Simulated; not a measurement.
Single-point calculation, with input and output: C₂H₃OS (charge −1)

- system: C₂H₃OS, charge −1
- method: RHF-CCSD(T), frozen core/def2-TZVPPD

The geometry comes from this level: PBE0-D4/def2-TZVPD.

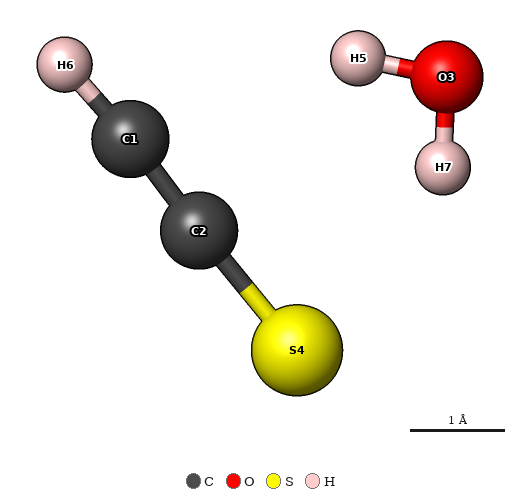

The input geometry (ball-and-stick view, seen on its broad side; atoms are numbered from 1 in the order of the input). Bond lengths as drawn: C–C 1.22 Å, C–H 1.06 Å, C–S 1.65 Å and H–O 0.97 Å.

## Summary

| quantity | value |
| --- | --- |
| outcome | converged |
| total energy | −14986.6683 eV |
| mean-field energy | −14964.4057 eV |
| CCSD correlation | −21.2038 eV |
| (T) correction | −1.0588 eV |
| T1 diagnostic | 0.013 |
| SCF solution under orbital rotations | stable |
| hardware | 2 threads of Intel Xeon @ 2.50GHz, 11 GiB of memory available, shared host |
| wall time | 73 s (CPU time 2.4 min) |
| peak memory | 3.2 GiB |

## Input file
```yaml
crystal:
  periodic: [false, false, false]
  atoms:
    - {symbol: C, position_ang: [1.348214, -0.575919, 0.599992]}
    - {symbol: C, position_ang: [0.376152, -1.115014, 0.085966]}
    - {symbol: O, position_ang: [-1.151783, 1.558362, -0.424735]}
    - {symbol: S, position_ang: [-0.965382, -1.780578, -0.616799]}
    - {symbol: H, position_ang: [-0.303418, 1.304526, -0.037182]}
    - {symbol: H, position_ang: [2.225173, -0.186327, 1.055504]}
    - {symbol: H, position_ang: [-1.486317, 0.676362, -0.660514]}
basis:
  gaussian: {orbitals: "def2-TZVPPD.json"}
total_charge: -1
correlation: {method: ccsd_t}
```

Launched with:
```bash
dft run in.yaml --threads 2 --pin off --events-out ev --progress --plain --max-ram 4352MiB
```

## Output
```
Functional definition: HF
  name "HF"
  cite "Fock, Z. Phys. 61, 126 (1930) doi:10.1007/BF01340294"
  parent pbe
  exchange = exact_x
  correlation = 0
1266 factors; integrals over basis functions are off by at most 9.8e-4 eV
mean field evaluation 1: about -14962.1284 eV, gradient 2.8e1 eV
mean field evaluation 2: about -14962.2588 eV, gradient 2.9e1 eV
mean field evaluation 4: about -14964.3409 eV, gradient 4.3e0 eV
mean field evaluation 8: about -14964.4056 eV, gradient 1.4e-1 eV
mean field evaluation 16: about -14963.6986 eV, gradient 1.6e1 eV
mean field -14964.40569562 eV, -549.9317660754 hartree, gradient 1.9e-6 eV, S^2 0.000000; 0 other end points of the search recorded, 0 dependent functions left out
8 core orbitals not correlated: weight in the atoms' cores, before any rotation towards them, 1.000 or more for the frozen orbitals, at most 0.000 for the correlated occupied ones
reference -14964.40569562 eV, -549.9317660754 hartree; 12, 12 occupied and 196, 196 virtual orbitals, 1266 factors
second order -20.70916896 eV of doubles, -0.00000000 eV of singles
cycle   1  -20.54428287 eV  change    1.6e-1 eV  update   1.1e-1
cycle   2  -21.08076752 eV  change   -5.4e-1 eV  update   3.5e-2
cycle   3  -21.21135967 eV  change   -1.3e-1 eV  update   1.7e-2
cycle   4  -21.20343558 eV  change    7.9e-3 eV  update   4.7e-3
cycle   5  -21.20337451 eV  change    6.1e-5 eV  update   2.2e-3
cycle   6  -21.20413658 eV  change   -7.6e-4 eV  update   5.7e-4
cycle   7  -21.20387499 eV  change    2.6e-4 eV  update   2.1e-4
cycle   8  -21.20379417 eV  change    8.1e-5 eV  update   7.1e-5
cycle   9  -21.20378516 eV  change    9.0e-6 eV  update   3.2e-5
cycle  10  -21.20378625 eV  change   -1.1e-6 eV  update   1.3e-5
```

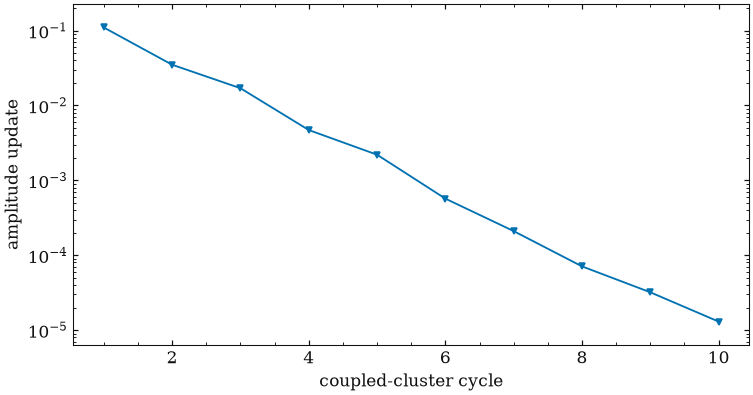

Convergence of the coupled-cluster equations: amplitude update against the coupled-cluster cycle. The residual falls at every step.

```
perturbative correction -1.05878362 eV, -0.0389095805 hartree
Total energy: -14986.66826549 eV, -550.7499004280 hartree
```
